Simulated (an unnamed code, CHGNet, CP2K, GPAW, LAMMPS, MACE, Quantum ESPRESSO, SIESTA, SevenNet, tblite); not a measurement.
## CP2K runs on glassy 54P2O5-23K2O-23MgO (mol %) (64 atoms)

How do the settings of CP2K change the result for glassy 54P2O5-23K2O-23MgO (mol %) (64 atoms)? A plane-wave run serves as the yardstick.

Program: CP2K 2026.2. Level of theory: the method is named at each step. Results are calculated unless marked as measured.

## (1) Starting point

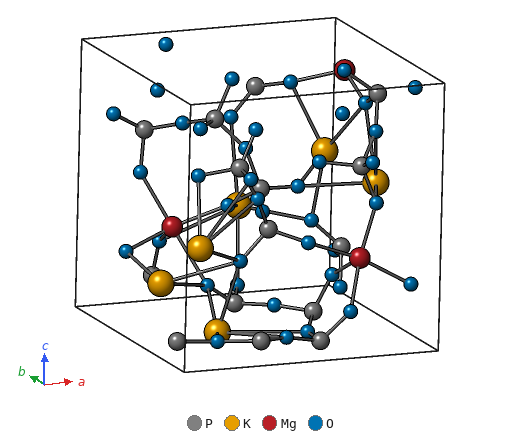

Start, viewed slightly off an axis; phosphorus grey, potassium orange, magnesium red, oxygen blue. Bonds to atoms that aren't drawn are left out. Some periodic images of atoms are drawn too.

The cell holds 64 atoms: 14 P, 6 K, 3 Mg and 41 O. Its edges and angles: a = 9.764 Å, b = 9.764 Å, c = 9.764 Å, α = 90.0°, β = 90.0°, γ = 90.0°. 64 atoms (14 P, 6 K, 3 Mg, 41 O) placed at random at 2.49 g/cm³, melted at 4000 K for 10 ps at fixed volume with the Morse and Coulomb pair potential with partial charges (Pedone, Malavasi, Menziani, Cormack and Segre, J. Phys. Chem. B 110, 11780 (2006)). Quenched from 4000 K to 300 K at 6 K/ps and fixed volume, held 10 ps at zero pressure, then minimised at fixed cell.

The yardstick, on the same geometry:

- method: Kohn-Sham DFT, PBE, PAW, plane waves (unnamed code); cutoff 420 eV, Γ point, fermi-dirac smearing of 0.05 eV; PAW set soft_2
- r.m.s. force component: 1.273 eV/Å
- longest force: 6.469 eV/Å
- pressure: 3.679 GPa
- gap (highest filled to lowest empty level): 3.537 eV
- SCF cycles: 9
- time: 13 s on 4 threads of AMD EPYC 7R13 (Zen 3), shared host
- CPU time: 43 s

## (2) PBE, DZVP-MOLOPT-SR, 1200/50 Ry, OT DIIS

Method: Kohn-Sham DFT, PBE, GTH-PBE pseudopotentials, Gaussian and plane waves, DZVP-MOLOPT-SR-GTH, orbital transformation.

The input, input.inp:

```
&GLOBAL
  PROJECT cell
  RUN_TYPE ENERGY_FORCE
  PRINT_LEVEL LOW
&END GLOBAL
&FORCE_EVAL
  METHOD QS
  STRESS_TENSOR ANALYTICAL
  &DFT
    BASIS_SET_FILE_NAME BASIS_MOLOPT
    POTENTIAL_FILE_NAME GTH_POTENTIALS
    &MGRID
      CUTOFF 1200
      REL_CUTOFF 50
      NGRIDS 5
    &END MGRID
    &QS
      EPS_DEFAULT 1.0E-12
    &END QS
    &SCF
      SCF_GUESS ATOMIC
      EPS_SCF 1.0E-06
      MAX_SCF 30
      &OT
        MINIMIZER DIIS
        PRECONDITIONER FULL_ALL
        ENERGY_GAP 0.001
      &END OT
      &OUTER_SCF
        EPS_SCF 1.0E-06
        MAX_SCF 8
      &END OUTER_SCF
      &PRINT
        &RESTART OFF
        &END RESTART
      &END PRINT
    &END SCF
    &XC
      &XC_FUNCTIONAL PBE
      &END XC_FUNCTIONAL
    &END XC
    &PRINT
      &MULLIKEN ON
      &END MULLIKEN
      &HIRSHFELD ON
        SHAPE_FUNCTION DENSITY
      &END HIRSHFELD
      &MO_CUBES
        NHOMO 1
        NLUMO 4
        WRITE_CUBE F
      &END MO_CUBES
    &END PRINT
  &END DFT
  &SUBSYS
    &CELL
      A 9.76442 0.00000 0.00000
      B 0.00000 9.76442 0.00000
      C 0.00000 0.00000 9.76442
    &END CELL
    &COORD
      SCALED
      P 0.58624 0.11910 0.04195
      P 0.68347 0.41500 0.07188
      P 0.92381 0.42807 0.86267
      P 0.95038 0.78677 0.20066
      P 0.78533 0.24131 0.64908
      P 0.30080 0.00149 0.09302
      P 0.53568 0.57800 0.50153
      P 0.67954 0.97703 0.77472
      P 0.28366 0.19194 0.69372
      P 0.20483 0.88369 0.67406
      P 0.44126 0.28191 0.43063
      P 0.47976 0.66104 0.05823
      P 0.37400 0.63446 0.76122
      P 0.00645 0.08602 0.09407
      K 0.95527 0.49802 0.51116
      K 0.59208 0.90802 0.35318
      K 0.09303 0.44424 0.21602
      K 0.28730 0.36844 0.03700
      K 0.87019 0.77286 0.56823
      K 0.10105 0.11487 0.42687
      Mg 0.77369 0.21139 0.31351
      Mg 0.27161 0.76346 0.33497
      Mg 0.93523 0.75846 0.86834
      O 0.92926 0.10263 0.96443
      O 0.45309 0.68117 0.42044
      O 0.44296 0.64686 0.90241
      O 0.48295 0.43432 0.45554
      O 0.62247 0.05202 0.90423
      O 0.48262 0.59993 0.65141
      O 0.87477 0.32528 0.75057
      O 0.60467 0.28008 0.03475
      O 0.64808 0.30952 0.65885
      O 0.84499 0.23686 0.50745
      O 0.96432 0.18026 0.20798
      O 0.79157 0.43236 0.95914
      O 0.56469 0.20041 0.38981
      O 0.35613 0.62730 0.14243
      O 0.43624 0.08359 0.07574
      O 0.58234 0.53588 0.07346
      O 0.76316 0.09182 0.70054
      O 0.30509 0.76945 0.71834
      O 0.35678 0.22388 0.82350
      O 0.26945 0.52457 0.76010
      O 0.07209 0.86083 0.74914
      O 0.91649 0.70965 0.07078
      O 0.68710 0.58837 0.49602
      O 0.14582 0.25055 0.66134
      O 0.18458 0.86347 0.52129
      O 0.83885 0.80598 0.30338
      O 0.29998 0.94260 0.23536
      O 0.03679 0.38769 0.95629
      O 0.37113 0.22576 0.56279
      O 0.25810 0.03197 0.69228
      O 0.54749 0.79392 0.08726
      O 0.56738 0.93438 0.67955
      O 0.76597 0.85674 0.81328
[... 4 atom lines left out ...]
      O 0.16736 0.09097 0.07985
      O 0.07292 0.72043 0.26973
      O 0.93574 0.56521 0.79333
      O 0.74506 0.39271 0.20918
    &END COORD
    &KIND P
      BASIS_SET DZVP-MOLOPT-SR-GTH-q5
      POTENTIAL GTH-PBE-q5
    &END KIND
    &KIND K
      BASIS_SET DZVP-MOLOPT-SR-GTH-q9
      POTENTIAL GTH-PBE-q9
    &END KIND
    &KIND Mg
      BASIS_SET DZVP-MOLOPT-SR-GTH-q10
      POTENTIAL GTH-PBE-q10
    &END KIND
    &KIND O
      BASIS_SET DZVP-MOLOPT-SR-GTH-q6
      POTENTIAL GTH-PBE-q6
    &END KIND
  &END SUBSYS
  &PRINT
    &FORCES ON
    &END FORCES
    &STRESS_TENSOR ON
    &END STRESS_TENSOR
  &END PRINT
&END FORCE_EVAL
```

Launch:

```bash
OMP_NUM_THREADS=2 cp2k.psmp -i input.inp > output.txt
```

Numbers of over 12 decimals in the logs are rounded to 6 here.

Log:

```text
CP2K| version string:                                       CP2K version 2026.2
 CP2K| Input file name                                                 input.inp
 GLOBAL| Basis set file name                                        BASIS_MOLOPT
 GLOBAL| Potential file name                                      GTH_POTENTIALS
 GLOBAL| Run type                                                   ENERGY_FORCE
 GLOBAL| Total number of message passing processes                             1
 GLOBAL| Number of threads for this process                                    2
 TOTAL NUMBERS AND MAXIMUM NUMBERS
  Total number of            - Atomic kinds:                                   4
                             - Atoms:                                         64
                             - Shell sets:                                    64
                             - Shells:                                       326
                             - Primitive Cartesian functions:                318
                             - Cartesian basis functions:                    887
                             - Spherical basis functions:                    826
  Maximum angular momentum of- Orbital basis functions:                        2
                             - Local part of the GTH pseudopotential:          2
                             - Non-local part of the GTH pseudopotential:      3
 SCF PARAMETERS         Density guess:                                    ATOMIC
                        max_scf:                                              30
                        eps_scf:                                        1.00E-06
                        Outer loop SCF in use
                        eps_scf                                         1.00E-06
                        max_scf                                                8
 Extrapolation method: initial_guess
 Number of electrons:                                                        400
[... lines left out ...]
  Step     Update method      Convergence         Total energy    Change
[... lines left out ...]
  Total energy:                                             -1110.728952
[... lines left out ...]
                                         using   7 DIIS vectors
                                         safer DIIS on
  Preconditioner : FULL_ALL            : diagonalization, state selective
  Precond_solver : DEFAULT
  stepsize       :    0.15000000                  energy_gap     :    0.00100000
  eps_taylor     :   0.10000E-15                  max_taylor     :             4
  ----------------------------------- OT ---------------------------------------
  Step     Update method      Convergence         Total energy    Change
[...]
7 OT DIIS     0.15E+00     0.00000463     -1110.7555674609 -1.18E-06
     8 OT DIIS     0.15E+00     0.00000098     -1110.7555676062 -1.45E-07
  *** SCF run converged in     8 steps ***
  Electronic density on regular grids:       -399.9999999999        0.0000000001
  Core density on regular grids:              399.9999999998       -0.0000000002
  Total charge density on r-space grids:       -0.0000000001
  Total charge density g-space grids:          -0.0000000001
  Overlap energy of the core charge distribution:               3.80041e-06
  Self energy of the core charge distribution:              -2713.971818
  Core Hamiltonian energy:                                    758.072613
  Hartree energy:                                            1068.986697
  Exchange-correlation energy:                               -223.843064
  Total energy:                                             -1110.755568
  outer SCF iter =    2 RMS gradient =   0.98E-06 energy =      -1110.7555676062
  outer SCF loop converged in   2 iterations or   38 steps
 !-----------------------------------------------------------------------------!
                     Mulliken Population Analysis
 #  Atom  Element  Kind  Atomic population                           Net charge
       1     P        1          4.181062                              0.818938
       2     P        1          4.207161                              0.792839
       3     P        1          4.216927                              0.783073
[...]
63     O        4          6.630601                             -0.630601
      64     O        4          6.523023                             -0.523023
 # Total charge                            400.000000                  0.000000
 !-----------------------------------------------------------------------------!
 !-----------------------------------------------------------------------------!
                           Hirshfeld Charges
  #Atom  Element  Kind  Ref Charge     Population                    Net charge
      1       P      1       5.000          4.391                         0.609
      2       P      1       5.000          4.404                         0.596
      3       P      1       5.000          4.460                         0.540
[...]
63       O      4       6.000          6.302                        -0.302
     64       O      4       6.000          6.285                        -0.285
  Total Charge                                                           -0.000
 !-----------------------------------------------------------------------------!
  Eigenvalues of the occupied subspace spin            1
      -2.67479943     -2.66173011     -2.65213243     -1.45256909
      -1.45040232     -1.44856578     -1.43924308     -1.43704367
      -1.43598355     -1.42944704     -1.42744693     -1.42685733
[...]
0.09225343      0.09539790      0.09821944      0.10006530
 Fermi Energy [eV] :    2.722915
  Using OT eigensolver for additional unoccupied orbitals spin            1
  Lowest Eigenvalues of the unoccupied subspace spin            1
 OT| Eigensolver reached convergence in 207 iterations
       0.22153927      0.25196183      0.27294703      0.28038038
 HOMO - LUMO gap [eV] :    3.305475
 ENERGY| Total FORCE_EVAL ( QS ) energy [hartree]          -1110.755568
 FORCES| Atomic forces [hartree/bohr]
 FORCES|   Atom     x               y               z               |f|
 FORCES|      1  5.16898940E-02 -2.36193375E-02  2.83658064E-02   6.35164327E-02
 FORCES|      2  2.62849218E-02 -3.96983940E-03  2.11321616E-02   3.39591666E-02
 FORCES|      3  3.82883634E-02 -2.53009329E-03  2.16258659E-02   4.40463191E-02
[...]
FORCES|     63 -7.10753065E-03  2.01935903E-02 -1.89739928E-02   2.86061267E-02
 FORCES|     64  1.01779397E-02  3.61488701E-03  1.48996954E-02   1.84026842E-02
 FORCES| Sum     2.03037859E-03  1.98681101E-02  4.77768717E-03
 FORCES| Total atomic force                                       2.05351048E-02
 STRESS| Analytical stress tensor [bar]
 STRESS|                        x                   y                   z
 STRESS|      x        4.48333605232E+04   1.36955282226E+03  -6.20378551450E+03
 STRESS|      y        1.36955282226E+03   5.55546043363E+04  -3.23110008586E+03
 STRESS|      z       -6.20378551450E+03  -3.23110008586E+03   4.24632715898E+04
 STRESS| 1/3 Trace                                             4.76170788164E+04
```

Banners, paths, timers and routine set-up lines are dropped from the logs unmarked, and long logs keep their key lines alone; longer cuts are marked.

Numbers from this run, and their distance from the reference:

```yaml
r_m_s_force_component: 1.394 eV/Å
r_m_s_difference_of_force_components: 158.7 meV/Å
longest_difference_of_force_vectors: 703.8 meV/Å
force_difference_over_r_m_s_force: 12.47 %
slope_of_forces_against_the_reference_s: 1.093
correlation_of_force_components: 0.9971
spacing_of_highest_filled_and_lowest_empty_level: 3.305 eV
gap_difference: -0.2314 eV
pressure: 4.762 GPa
pressure_difference: 1.083 GPa
```

Length of the force difference by element (eV/Å):

```csv
element,atoms,mean,most
K,6,0.068,0.13
Mg,3,0.67,0.70
O,41,0.14,0.29
P,14,0.39,0.63
```

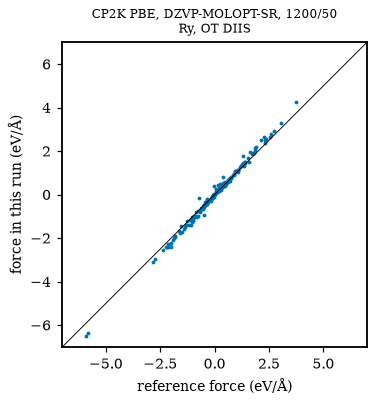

Force components against those of the reference; the line marks equality.

Local excerpt of 9 atoms (numbers count through the whole input) about O35, picked at random; x, y, z are measured from there.

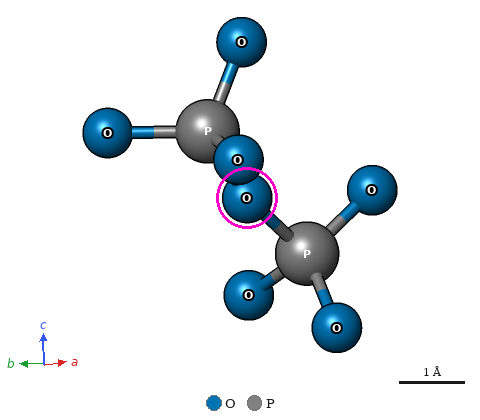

The atoms of the table, within 2.5 Å (arrows a, b, c point along x, y, z); some may hide others; the central atom is ringed.

```csv
atom,x,y,z,distance (Å),Hirshfeld charge (e),Fx,Fy,Fz (eV/Å)
O35,0.00,0.00,0.00,0.00,-0.15,-2.00,0.68,0.16
P2,-1.06,-0.17,1.10,1.53,0.60,1.35,-0.20,1.09
P3,1.29,-0.04,-0.94,1.60,0.54,1.97,-0.13,1.11
O30,0.81,-1.05,-2.04,2.43,-0.15,2.55,-0.32,0.40
O51,2.39,-0.44,-0.03,2.43,-0.33,-0.09,-0.05,-0.30
O31,-1.82,-1.49,0.74,2.47,-0.15,-2.41,0.56,-1.94
O63,1.41,1.30,-1.62,2.51,-0.30,-0.37,1.04,-0.98
O64,-0.45,-0.39,2.44,2.51,-0.28,0.52,0.19,0.77
O39,-2.04,1.01,1.12,2.54,-0.14,1.38,-2.08,-0.24
```

Forces lie 12 % from the reference's.

The forces add up to 1.1 eV/Å instead of zero, usually a sign of too coarse a grid.

## (3) PBE, DZVP-MOLOPT-SR, 1200/50 Ry, TRS4 filter 1e-05, SCF 1e-06

Method: Kohn-Sham DFT, PBE, GTH-PBE pseudopotentials, Gaussian and plane waves, DZVP-MOLOPT-SR-GTH, linear-scaling purification of the density matrix.

input.inp, as its differences from that of step 2:

```diff
@@ -17,22 +17,14 @@
     &QS
-      EPS_DEFAULT 1.0E-12
+      EPS_DEFAULT 1.0E-10
+      LS_SCF T
     &END QS
-    &SCF
-      SCF_GUESS ATOMIC
+    &LS_SCF
+      PURIFICATION_METHOD TRS4
+      EPS_FILTER 1.0E-05
       EPS_SCF 1.0E-06
-      MAX_SCF 30
-      &OT
-        MINIMIZER DIIS
-        PRECONDITIONER FULL_ALL
-        ENERGY_GAP 0.001
-      &END OT
-      &OUTER_SCF
-        EPS_SCF 1.0E-06
-        MAX_SCF 8
-      &END OUTER_SCF
-      &PRINT
-        &RESTART OFF
-        &END RESTART
-      &END PRINT
-    &END SCF
+      MAX_SCF 60
+      S_PRECONDITIONER ATOMIC
+      MIXING_FRACTION 0.45
+      REPORT_ALL_SPARSITIES F
+    &END LS_SCF
     &XC
@@ -44,10 +36,2 @@
       &END MULLIKEN
-      &HIRSHFELD ON
-        SHAPE_FUNCTION DENSITY
-      &END HIRSHFELD
-      &MO_CUBES
-        NHOMO 1
-        NLUMO 4
-        WRITE_CUBE F
-      &END MO_CUBES
     &END PRINT
```

Log:

```text
CP2K| version string:                                       CP2K version 2026.2
 CP2K| Input file name                                                 input.inp
 GLOBAL| Basis set file name                                        BASIS_MOLOPT
 GLOBAL| Potential file name                                      GTH_POTENTIALS
 GLOBAL| Run type                                                   ENERGY_FORCE
 GLOBAL| Total number of message passing processes                             1
 GLOBAL| Number of threads for this process                                    2
[... lines left out ...]
 Re-scaling the density matrix to get the right number of electrons
[... lines left out ...]
 SCF run converged in    10 steps.
[... lines left out ...]
      64     O        4          6.518897                             -0.518897
 # Total charge                            400.000882                 -0.000882
 !-----------------------------------------------------------------------------!
 ENERGY| Total FORCE_EVAL ( QS ) energy [hartree]          -1110.755400
 FORCES| Atomic forces [hartree/bohr]
 FORCES|   Atom     x               y               z               |f|
 FORCES|      1  5.35468189E-02 -2.44827445E-02  3.07592940E-02   6.64289151E-02
 FORCES|      2  2.78118949E-02 -4.53199302E-03  2.37490724E-02   3.68518507E-02
 FORCES|      3  4.06794307E-02 -2.77563549E-03  2.28400351E-02   4.67352912E-02
[...]
FORCES|     63 -7.26436865E-03  2.03517351E-02 -1.92086832E-02   2.89125870E-02
 FORCES|     64  9.69458420E-03  4.06202332E-03  1.38705043E-02   1.74033298E-02
 FORCES| Sum     2.03038785E-03  1.98699818E-02  4.77757286E-03
 FORCES| Total atomic force                                       2.05368901E-02
 STRESS| Analytical stress tensor [bar]
 STRESS|                        x                   y                   z
 STRESS|      x        4.57273298800E+04   1.28631137908E+03  -6.66536704653E+03
 STRESS|      y        1.28631137908E+03   5.71134903747E+04  -3.11649444989E+03
 STRESS|      z       -6.66536704653E+03  -3.11649444989E+03   4.34722546821E+04
 STRESS| 1/3 Trace                                             4.87710249789E+04
```

Against the reference:

```
r.m.s. force component                          : 1.413 eV/Å
r.m.s. difference of force components           : 178.7 meV/Å
longest difference of force vectors             : 741.8 meV/Å
force difference over r.m.s. force              : 14.04 %
slope of forces against the reference's         : 1.107
correlation of force components                 : 0.9966
pressure                                        : 4.877 GPa
pressure difference                             : 1.198 GPa
energy less the same-level run's                : 0.0713 meV/atom
r.m.s. force difference from the same-level run : 40.81 meV/Å
```

Against the first run (12 %), the force difference from the reference is 14 % (10 SCF steps against 38).

The forces add up to 1.1 eV/Å instead of zero, usually a sign of too coarse a grid.

(Continued in part 2 of 2.)

[Also dropped from logs without a mark: logging warnings of Python, and SIESTA's first energy breakdown and zero terms.]

[Logs are printed without paths, hosts, clocks, repeated set-up lines and the standing remarks that a program may print on its own settings, such as how far it seeks lower states.]

[Hosts, paths, dates, database ids (printed as entryN), source tags and the programs' standing remarks are cut or masked in the printed files.]

[This study's Quantum ESPRESSO runs used version 7.5.]
